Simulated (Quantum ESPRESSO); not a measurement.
# MgTe: electron bands

MgTe, hexagonal, space group P6₃/mmc (No. 194); a = 4.245 Å and c = 6.738 Å. The plot shows bands calculated in Quantum ESPRESSO with the PBEsol functional (a plane-wave cutoff of 612 eV and 6 × 6 × 4 k-points). Dots are the computed points. Zero is the top of the valence band.

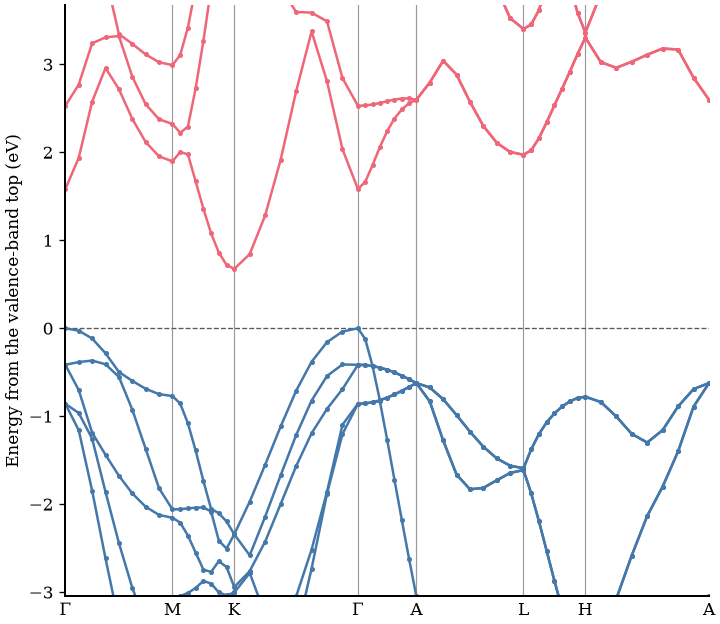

On the lines shown, the highest filled state is at Γ, the lowest empty one at K. The gap between them is 0.68 eV and indirect; the smallest vertical gap is 1.58 eV, at Γ. Spin–orbit coupling is left out; with Te in the crystal it would split and shift some of these bands, gaps included. MgTe normally takes another structure (P6₃mc).

| point | highest filled (eV) | lowest empty (eV) | difference (eV) |
| --- | --- | --- | --- |
| Γ | 0.00 | 1.58 | 1.58 |
| M | −0.77 | 1.90 | 2.67 |
| K | −2.34 | 0.68 | 3.02 |
| A | −0.62 | 2.60 | 3.22 |
| L | −1.59 | 1.97 | 3.56 |
| H | −0.78 | 3.30 | 4.08 |

Wall times in the study that this comes from, which may hold more runs than are used here (Quantum ESPRESSO's pw.x, PBEsol, MgTe, 4 atoms, cutoff 45 Ry), all on 8 MPI ranks of Arm Neoverse V1, shared host:

| run | k-mesh | wall time |
| --- | --- | --- |
| SCF | 6×6×4 | 6.9 s |
| bands at fixed density | – | 13 s |

Each time is that of one step. Some steps read the files of earlier runs, which need not all be listed here.

[This study's Quantum ESPRESSO runs used version 7.5.]
